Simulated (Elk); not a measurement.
**Which kernel shows the exciton? All-electron spectra of PbS (Galena)**

Wanted: ε₂ and ε(0) of PbS (Galena) at five levels, with cost.

Calculated with Elk 11.2.3 (patched build); PBE with a scissors shift, linear response and BSE, all-electron APW+lo.

The database entry behind the starting cell differs from later determinations by our own check (about 0.1 % short), so it need not match the best structure at ambient conditions.

## (1) Starting point

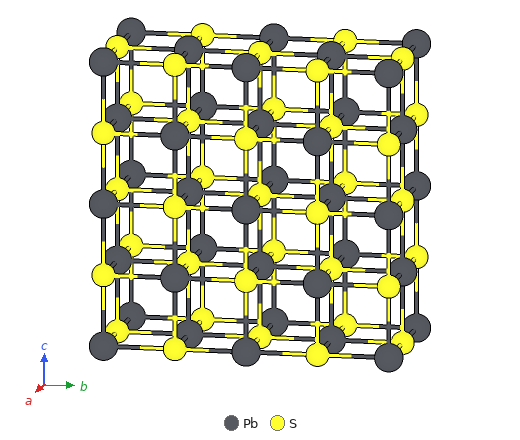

The starting structure, seen slightly off an axis (lead dark grey, sulfur yellow). 1×2×2 cells are drawn. This picture shows the conventional cell, with its axes. Some periodic images of atoms are drawn too.

The cell and positions come from the Crystallography Open Database and are kept as given unless a step says otherwise. Spin-orbit coupling is left out unless a step names it.

## (2) Ground state

elk.in

```
tasks
  0

xctype
  20

rgkmax
  8.5

gmaxvr
  18.0

lmaxapw
  10

lmaxo
  8

nxlo
  2

lorbcnd
  .true.

autolinengy
  .true.

tshift
  .false.

ngridk
  6 6 6

swidth
  0.0005

maxscl
  80

sppath
  './'

avec
  0.0000000000 5.6044552541 5.6044552541
  5.6044552541 -0.0000000000 5.6044552541
  5.6044552541 5.6044552541 0.0000000000

atoms
  2
  'Pb.in'
  1
  0.0000000000 0.0000000000 0.0000000000
  'S.in'
  1
  0.5000000000 0.5000000000 0.5000000000
```

The run is started by

```console
OMP_NUM_THREADS=4 elk > log
```

Numbers of over 12 decimals in the logs are rounded to 6 here.

The program printed:

```text
┌─────────────────────────┐
│ Elk code version 11.2.3 │
└─────────────────────────┘

All units are atomic (Hartree, Bohr, etc.)

┌─────────────────────────────────────────────────┐
│ Ground-state run starting from atomic densities │
└─────────────────────────────────────────────────┘

Lattice vectors :
   0.000000000       5.604455254       5.604455254
   5.604455254      -0.000000000       5.604455254
   5.604455254       5.604455254       0.000000000

Reciprocal lattice vectors :
 -0.5605527230      0.5605527230      0.5605527230
  0.5605527230     -0.5605527230      0.5605527230
  0.5605527230      0.5605527230     -0.5605527230

Unit cell volume      :    352.0709677
Brillouin zone volume :   0.7045460608

Muffin-tin inner radius fraction :   0.1000000000E-01

Nuclei treated as point charges

Species : 1 (Pb)
 parameters loaded from : Pb.in
 name : lead
 nuclear charge    :   -82.00000000
 electronic charge :    82.00000000
 atomic mass :    377702.4943
 muffin-tin radius :    2.800000000
 number of radial points in muffin-tin :   1393
 inner part over the whole radius :   0.9993555083E-02
 number on inner part of muffin-tin    :   1001
 approximate nuclear radius :   0.1047603524E-03
 number of mesh points to nuclear radius :    525
 atomic positions (lattice), magnetic fields (Cartesian) :
  1 :   0.00000000  0.00000000  0.00000000    0.00000000  0.00000000  0.00000000

Species : 2 (S)
 parameters loaded from : S.in
 name : sulphur
 nuclear charge    :   -16.00000000
 electronic charge :    16.00000000
 atomic mass :    58450.91931
 muffin-tin radius :    2.200000000
 number of radial points in muffin-tin :    793
 inner part over the whole radius :   0.9890556315E-02
 number on inner part of muffin-tin    :    554
 approximate nuclear radius :   0.6195814986E-04
 number of mesh points to nuclear radius :    251
 atomic positions (lattice), magnetic fields (Cartesian) :
  1 :   0.50000000  0.50000000  0.50000000    0.00000000  0.00000000  0.00000000

Total number of atoms per unit cell :    2
Total muffin-tin volume :    136.5545607
 ratio of muffin-tin to unit cell volume :   0.3878608951

Spin treatment :
 spin-unpolarised

Number of Bravais lattice symmetries :   48
Number of crystal symmetries         :   48
Crystal has inversion symmetry
Real symmetric eigensolver will be used

k-point grid :      6     6     6
k-point offset :    0.000000000       0.000000000       0.000000000
k-point set is reduced with full crystal symmetry group
Total number of k-points :       16

Muffin-tin radius times maximum |G+k| :    8.500000000
 using average radius
Maximum |G+k| for APW functions       :    3.400000000
Maximum (1/2)|G+k|²                   :    5.780000000
Maximum |G| for potential and density :    18.00000000
Constant for pseudocharge density :   13
 order of it for each species :   20  20
[...]
sum of occupied eigenvalues :     -13180.381661425
 electron kinetic            :      24771.394902530
 core electron kinetic       :      24629.221902186
 Coulomb                     :     -45683.799028722
 Coulomb potential           :     -37401.455051665
 nuclear-nuclear             :     -1555.0929923857
 electron-nuclear            :     -50878.183337549
 Hartree                     :      6749.4773012125
 Madelung                    :     -26983.071502889
 xc potential                :     -550.32151228954
 exchange                    :     -410.36967175805
 correlation                 :     -5.673835
 electron entropic           :    -0.10361653642797E-11
 total energy                :     -21328.447632741

Difference between fixed linearisation and Fermi energies (dlefe) :  -0.1538593388

Density of states at Fermi energy :   0.1999319859E-06
 (states/Hartree/unit cell)

Estimated indirect band gap :   0.2771971875E-01
 from k-point 4 to k-point 4
Estimated direct band gap   :   0.2771971875E-01
 at k-point 4

Charges :
 core                        :    78.00000000
 valence                     :    20.00000000
 interstitial                :    3.238243628
 muffin-tins (core leakage)
  species : 1 (Pb)
   atom 1                    :    79.97320149     (  0.1221440225E-02)
  species : 2 (S)
   atom 1                    :    14.78855488     (  0.6813584572E-04)
 total in muffin-tins        :    94.76175637
 total calculated charge     :    97.99863076
 total charge                :    98.00000000
 error                       :   0.1369244470E-02

[... loops left out ...]

┌──────────────────┐
│ Loop number : 16 │
└──────────────────┘

Energies :
 Fermi                       :     0.207566
 sum of occupied eigenvalues :     -13169.184844694
 electron kinetic            :      24771.219143773
 core electron kinetic       :      24628.013090927
 Coulomb                     :     -45683.136252226
 Coulomb potential           :     -37396.353440263
 nuclear-nuclear             :     -1555.0929923857
 electron-nuclear            :     -50881.455979912
 Hartree                     :      6753.4127200725
 Madelung                    :     -26984.959532094
 xc potential                :     -544.05054820328
 exchange                    :     -410.30685970125
 correlation                 :     -5.677962
 electron entropic           :    -0.95025063206976E-09
 total energy                :     -21327.901930429

Difference between fixed linearisation and Fermi energies (dlefe) :  -0.1538203192

Density of states at Fermi energy :   0.2671911168E-03
 (states/Hartree/unit cell)

Estimated indirect band gap :   0.1322575581E-01
 from k-point 4 to k-point 4
Estimated direct band gap   :   0.1322575581E-01
 at k-point 4

Charges :
 core                        :    78.00000000
 valence                     :    20.00000000
 interstitial                :    3.333923805
 muffin-tins (core leakage)
  species : 1 (Pb)
   atom 1                    :    80.19193966     (  0.1172826736E-02)
  species : 2 (S)
   atom 1                    :    14.47413654     (  0.6966447066E-04)
 total in muffin-tins        :    94.66607620
 total calculated charge     :    97.99869731
 total charge                :    98.00000000
 error                       :   0.1302687433E-02

┌──────────────────────────────┐
│ Self-consistent loop stopped │
└──────────────────────────────┘

Warning : core states of species 1 leak from the muffin-tin :   0.1172826736E-02

Wrote STATE.OUT
```

The job ended after 13 s (4 threads of Arm Neoverse V1, shared host; peak memory 0.18 GiB; 31 s of CPU time).

Gap 0.36 eV, least direct gap 0.36 eV on this mesh.

## (3) TB09 potential

The TB09 potential is fitted to give wider gaps than a GGA at the cost of a density functional; the difference of the two least direct gaps sets the scissors shift.

Changes to elk.in since step 2:

```diff
@@ -4,3 +4,3 @@
 xctype
-  20
+  100 208 12
 
@@ -18,9 +18,3 @@
 
-nxlo
-  2
-
 lorbcnd
-  .true.
-
-autolinengy
   .true.
@@ -37,3 +31,12 @@
 maxscl
-  80
+  35
+
+mixtype
+  3
+
+epspot
+  1.e-5
+
+epsengy
+  1.0
```

The run is started by

```console
OMP_NUM_THREADS=4 elk > log
```

The program printed:

```text
┌─────────────────────────┐
│ Elk code version 11.2.3 │
└─────────────────────────┘

All units are atomic (Hartree, Bohr, etc.)

┌─────────────────────────────────────────────────┐
│ Ground-state run starting from atomic densities │
└─────────────────────────────────────────────────┘

Lattice vectors :
   0.000000000       5.604455254       5.604455254
   5.604455254      -0.000000000       5.604455254
   5.604455254       5.604455254       0.000000000

Reciprocal lattice vectors :
 -0.5605527230      0.5605527230      0.5605527230
[...]
muffin-tins (core leakage)
  species : 1 (Pb)
   atom 1                    :    80.13160000     (  0.1110229581E-02)
  species : 2 (S)
   atom 1                    :    14.57087321     (  0.6371740225E-04)
 total in muffin-tins        :    94.70247321
 total calculated charge     :    97.99874896
 total charge                :    98.00000000
 error                       :   0.1251043329E-02

Tran-Blaha '09 constant c :    1.250420632

┌──────────────────────────────┐
│ Self-consistent loop stopped │
└──────────────────────────────┘

Warning : core states of species 1 leak from the muffin-tin :   0.1110229581E-02

Wrote STATE.OUT
[key lines of the parts left out:]
total energy                :     -20911.539536289
```

Wall time 63 s (4 threads); peak memory 0.21 GiB.

Gap 1.01 eV, least direct gap 1.01 eV on this mesh. The potential's own target was not met, but the gap had settled. The shift taken is 0.652 eV.

## (4) Shifted mesh for spectra

Spectra converge faster on a mesh shifted off the symmetry points, so the states are solved again there.

Changes to elk.in since step 3:

```diff
@@ -4,3 +4,3 @@
 xctype
-  100 208 12
+  20
 
@@ -18,3 +18,9 @@
 
+nxlo
+  2
+
 lorbcnd
+  .true.
+
+autolinengy
   .true.
@@ -25,3 +31,3 @@
 ngridk
-  6 6 6
+  4 4 4
 
@@ -31,12 +37,9 @@
 maxscl
-  35
+  80
 
-mixtype
-  3
+vkloff
+  0.05 0.15 0.25
 
-epspot
-  1.e-5
-
-epsengy
-  1.0
+nempty
+  10
```

The run is started by

```console
OMP_NUM_THREADS=4 elk > log
```

The program printed:

```text
┌─────────────────────────┐
│ Elk code version 11.2.3 │
└─────────────────────────┘

All units are atomic (Hartree, Bohr, etc.)

┌─────────────────────────────────────────────────┐
│ Ground-state run starting from atomic densities │
└─────────────────────────────────────────────────┘

Lattice vectors :
   0.000000000       5.604455254       5.604455254
   5.604455254      -0.000000000       5.604455254
   5.604455254       5.604455254       0.000000000

Reciprocal lattice vectors :
 -0.5605527230      0.5605527230      0.5605527230
[...]
interstitial                :    3.334774108
 muffin-tins (core leakage)
  species : 1 (Pb)
   atom 1                    :    80.19122502     (  0.1172766898E-02)
  species : 2 (S)
   atom 1                    :    14.47400088     (  0.6966439380E-04)
 total in muffin-tins        :    94.66522589
 total calculated charge     :    97.99869640
 total charge                :    98.00000000
 error                       :   0.1303604588E-02

┌──────────────────────────────┐
│ Self-consistent loop stopped │
└──────────────────────────────┘

Warning : core states of species 1 leak from the muffin-tin :   0.1172766898E-02

Wrote STATE.OUT
[key lines of the parts left out:]
total energy                :     -21327.901773330
```

Elapsed: 28 s, on 4 threads; peak memory 0.19 GiB; 92 s of CPU time.

Gap 0.73 eV, least direct gap 0.73 eV on this mesh.

## (5) Independent particles

The simplest spectrum: a sum over transitions, no local fields.

Changes to elk.in since step 4:

```diff
@@ -1,3 +1,4 @@
 tasks
-  0
+  120
+  121
 
@@ -33,8 +34,2 @@
 
-swidth
-  0.0005
-
-maxscl
-  80
-
 vkloff
@@ -44,2 +39,20 @@
   10
+
+swidth
+  0.00551
+
+scissor
+  0.02395
+
+gmaxrf
+  2.5
+
+wplot
+  200 100 0
+  0.0 0.3679
+
+optcomp
+  1 1
+  2 2
+  3 3
```

The run is started by

```console
OMP_NUM_THREADS=4 elk > log
```

The program printed:

```text
┌─────────────────────────────────┐
│ Elk code version 11.2.3 started │
└─────────────────────────────────┘

Info(readinput): the functional depends on the density's gradient
 muffin-tin radial points multiplied by    2.00000
 (not where nrmtscf is given)

┌────────────────────┐
│ Current task : 120 │
└────────────────────┘

Info(genpmat): 1 of 64 k-points
Info(genpmat): 4 of 64 k-points
[... further progress lines ...]

Info(writepmat):
 momentum matrix elements written to file PMAT.OUT

┌────────────────────┐
│ Current task : 121 │
└────────────────────┘
Info(dielectric): 1 of 64 k-points
Info(dielectric): 2 of 64 k-points
[... further progress lines ...]

Info(dielectric):
 dielectric tensor written to EPSILON_ij.OUT
 optical conductivity written to SIGMA_ij.OUT
 for components
  i = 1, j = 1
  i = 2, j = 2
  i = 3, j = 3

┌──────────────────┐
│ Elk code stopped │
└──────────────────┘
```

The job ended after 2.7 s (4 threads; peak memory 0.14 GiB; 8.6 s of CPU time).

ε(0) = 16.89, tallest peak 30.8 at 3.00 eV.

## (6) RPA with local fields

Local fields come in through the Hartree kernel.

Changes to elk.in since step 5:

```diff
@@ -1,4 +1,3 @@
 tasks
-  120
-  121
+  320
 
@@ -47,3 +46,3 @@
 gmaxrf
-  2.5
+  1.5
 
@@ -57,2 +56,5 @@
   3 3
+
+fxctype
+  1
```

The run is started by

```console
OMP_NUM_THREADS=4 elk > log
```

The program printed:

```text
┌─────────────────────────────────┐
│ Elk code version 11.2.3 started │
└─────────────────────────────────┘

Info(readinput): the functional depends on the density's gradient
 muffin-tin radial points multiplied by    2.00000
 (not where nrmtscf is given)

┌────────────────────┐
│ Current task : 320 │
└────────────────────┘
Info(tddftlr): 1 of 64 k-points
Info(tddftlr): 2 of 64 k-points
[... further progress lines ...]

Info(tddftlr):
 Dielectric tensor written to EPSILON_TDDFT_ij.OUT
 Inverse written to EPSINV_TDDFT_ij.OUT
 Macroscopic part written to EPSM_TDDFT_ij.OUT
 for components
  i = 1, j = 1
  i = 2, j = 2
  i = 3, j = 3

 Faraday angle parameters Δδ and Δβ written to FARADAY.OUT
 MOKE Kerr angle written to KERR_TDDFT.OUT
 Magnetic linear dichroism (MLD) spectrum written to MLD.OUT

 Note that the q-vector is zero and therefore the head of the
 tensor is a 3 × 3 matrix and the wings are 3 × ngrf matrices

┌──────────────────┐
│ Elk code stopped │
└──────────────────┘
```

Elapsed: 4.8 s, on 4 threads; peak memory 0.14 GiB.

ε(0) = 16.05, tallest peak 30.1 at 3.00 eV.

## (7) Bootstrap kernel

The bootstrap kernel is long-ranged and tied to the screening, and can bind an exciton.

Changes to elk.in since step 6:

```diff
@@ -58,3 +58,3 @@
 fxctype
-  1
+  210
```

The run is started by

```console
OMP_NUM_THREADS=4 elk > log
```

The program printed:

```text
┌─────────────────────────────────┐
│ Elk code version 11.2.3 started │
└─────────────────────────────────┘

Info(readinput): the functional depends on the density's gradient
 muffin-tin radial points multiplied by    2.00000
 (not where nrmtscf is given)

┌────────────────────┐
│ Current task : 320 │
└────────────────────┘
Info(tddftlr): 1 of 64 k-points
Info(tddftlr): 2 of 64 k-points
[... further progress lines ...]

Info(tddftlr):
 Dielectric tensor written to EPSILON_TDDFT_ij.OUT
 Inverse written to EPSINV_TDDFT_ij.OUT
 Macroscopic part written to EPSM_TDDFT_ij.OUT
 for components
  i = 1, j = 1
  i = 2, j = 2
  i = 3, j = 3

 Faraday angle parameters Δδ and Δβ written to FARADAY.OUT
 MOKE Kerr angle written to KERR_TDDFT.OUT
 Magnetic linear dichroism (MLD) spectrum written to MLD.OUT

 Note that the q-vector is zero and therefore the head of the
 tensor is a 3 × 3 matrix and the wings are 3 × ngrf matrices

┌──────────────────┐
│ Elk code stopped │
└──────────────────┘
```

Wall time 4.8 s (4 threads); peak memory 0.14 GiB; 17 s of CPU time.

ε(0) = 16.90, tallest peak 32.8 at 2.95 eV.

## (8) Adiabatic LDA kernel

A local kernel lacks the 1/q² term that binds excitons in a solid.

Changes to elk.in since step 7:

```diff
@@ -58,3 +58,3 @@
 fxctype
-  210
+  3
```

The run is started by

```console
OMP_NUM_THREADS=4 elk > log
```

The program printed:

```text
┌─────────────────────────────────┐
│ Elk code version 11.2.3 started │
└─────────────────────────────────┘

Info(readinput): the functional depends on the density's gradient
 muffin-tin radial points multiplied by    2.00000
 (not where nrmtscf is given)

┌────────────────────┐
│ Current task : 320 │
└────────────────────┘
Info(tddftlr): 1 of 64 k-points
Info(tddftlr): 2 of 64 k-points
[... further progress lines ...]

Info(tddftlr):
 Dielectric tensor written to EPSILON_TDDFT_ij.OUT
 Inverse written to EPSINV_TDDFT_ij.OUT
 Macroscopic part written to EPSM_TDDFT_ij.OUT
 for components
  i = 1, j = 1
  i = 2, j = 2
  i = 3, j = 3

 Faraday angle parameters Δδ and Δβ written to FARADAY.OUT
 MOKE Kerr angle written to KERR_TDDFT.OUT
 Magnetic linear dichroism (MLD) spectrum written to MLD.OUT

 Note that the q-vector is zero and therefore the head of the
 tensor is a 3 × 3 matrix and the wings are 3 × ngrf matrices

┌──────────────────┐
│ Elk code stopped │
└──────────────────┘
```

It took 7 s on 4 threads; peak memory 0.14 GiB; 19 s of CPU time.

ε(0) = 16.37, tallest peak 30.4 at 3.00 eV.

## (9) Inverse dielectric matrix

The static inverse dielectric matrix screens the electron-hole attraction in the next steps.

Changes to elk.in since step 8:

```diff
@@ -1,3 +1,3 @@
 tasks
-  320
+  180
 
@@ -46,3 +46,3 @@
 gmaxrf
-  1.5
+  2.5
 
@@ -56,5 +56,2 @@
   3 3
-
-fxctype
-  3
```

The run is started by

```console
OMP_NUM_THREADS=4 elk > log
```

The program printed:

```text
┌─────────────────────────────────┐
│ Elk code version 11.2.3 started │
└─────────────────────────────────┘

Info(readinput): the functional depends on the density's gradient
 muffin-tin radial points multiplied by    2.00000
 (not where nrmtscf is given)

┌────────────────────┐
│ Current task : 180 │
└────────────────────┘

Info(epsinv): 1 of 8 q-points
Info(epsinv): 2 of 8 q-points
[... further progress lines ...]

Info(writeepsinv):
 inverse RPA dielectric function, ϵ⁻¹(G,G',q,w), written to EPSINV.OUT

┌──────────────────┐
│ Elk code stopped │
└──────────────────┘
```

The job ended after 69 s (4 threads; peak memory 0.15 GiB).

## (10) BSE

Light makes an electron and a hole together. The Bethe-Salpeter equation adds their screened attraction and their exchange, in a window of bands around the gap.

Changes to elk.in since step 9:

```diff
@@ -1,3 +1,5 @@
 tasks
-  180
+  185
+  186
+  187
 
@@ -57,2 +59,8 @@
 
+nvbse
+  3
+
+ncbse
+  3
+
 sppath
```

The run is started by

```console
OMP_NUM_THREADS=4 elk > log
```

The program printed:

```text
┌─────────────────────────────────┐
│ Elk code version 11.2.3 started │
└─────────────────────────────────┘

Info(readinput): the functional depends on the density's gradient
 muffin-tin radial points multiplied by    2.00000
 (not where nrmtscf is given)

┌────────────────────┐
│ Current task : 185 │
└────────────────────┘

Info(writehmlbse): setting up BSE Hamiltonian matrix
Info(hmlxbse): 1 of 64 k-points
Info(hmlxbse): 2 of 64 k-points
[... further progress lines ...]

Info(writehmlbse): BSE Hamiltonian matrix written to HMLBSE.OUT

┌────────────────────┐
│ Current task : 186 │
└────────────────────┘
Info(writeevbse): diagonalising the BSE Hamiltonian matrix

Info(writeevbse):
 BSE eigenvectors and eigenvalues written to EVBSE.OUT
 BSE eigenvalues written to EIGVAL_BSE.OUT

┌────────────────────┐
│ Current task : 187 │
└────────────────────┘

Info(dielectric_bse):
 dielectric tensor written to EPSILON_BSE_ij.OUT
 for components
  i = 1, j = 1
  i = 2, j = 2
  i = 3, j = 3

┌──────────────────┐
│ Elk code stopped │
└──────────────────┘
```

It took 50 s on 4 threads; peak memory 0.16 GiB.

ε(0) = 17.98, tallest peak 40.2 at 2.80 eV; lowest state 1.254 eV.

The ε₂, BSE has structure finer than the step of the table below, so its rows give means over 0.5 eV, whole bins alone (the curve runs from 0 to 9.96 eV). Peaks (eV: height): 1.30: 19.3, 2.80: 40.2, 3.60: 28.4.

Broadening 0.15 eV; scissors 0.65 eV from TB09; shifted mesh; transition window only; mean of xx, yy and zz. Limits: finite bands, cutoff and mesh; coarse k mesh; exciton not shown settled in the k mesh. Table of ε₂, BSE by photon energy; means over each step:

| photon energy (eV) | ε₂, BSE |
| --- | --- |
| 0.5 | 0.812 |
| 1.0 | 6.42 |
| 1.5 | 10.0 |
| 2.0 | 4.75 |
| 2.5 | 23.6 |
| 3.0 | 28.4 |
| 3.5 | 23.3 |
| 4.0 | 16.0 |
| 4.5 | 10.4 |
| 5.0 | 4.87 |
| 5.5 | 4.08 |
| 6.0 | 3.20 |
| 6.5 | 2.68 |
| 7.0 | 2.00 |
| 7.5 | 2.39 |
| 8.0 | 2.98 |
| 8.5 | 0.991 |
| 9.0 | 0.562 |
| 9.5 | 0.414 |

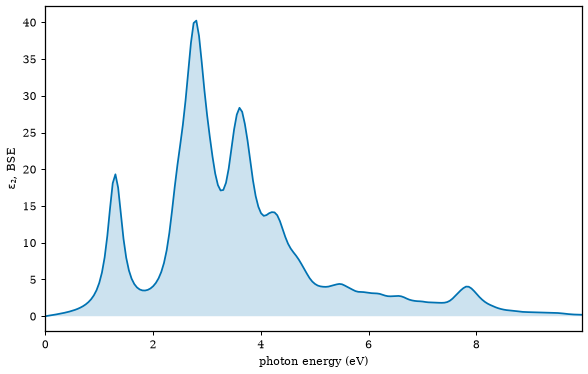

ε₂, BSE, plotted against photon energy.

(Part 1 of 2 ends here.)

[Paths, hosts, dates, memory and timing lines, banners, echoed tables and standing remarks are left out of the program output.]

[Logs are printed without paths, hosts, clocks, repeated set-up lines and the standing remarks that a program may print on its own settings, such as how far it seeks lower states.]

[Runs of the session that timed out or met a known fault of the program may be left out.]

[Hosts, paths, dates, database ids (printed as entryN), source tags and the programs' standing remarks are cut or masked in the printed files.]
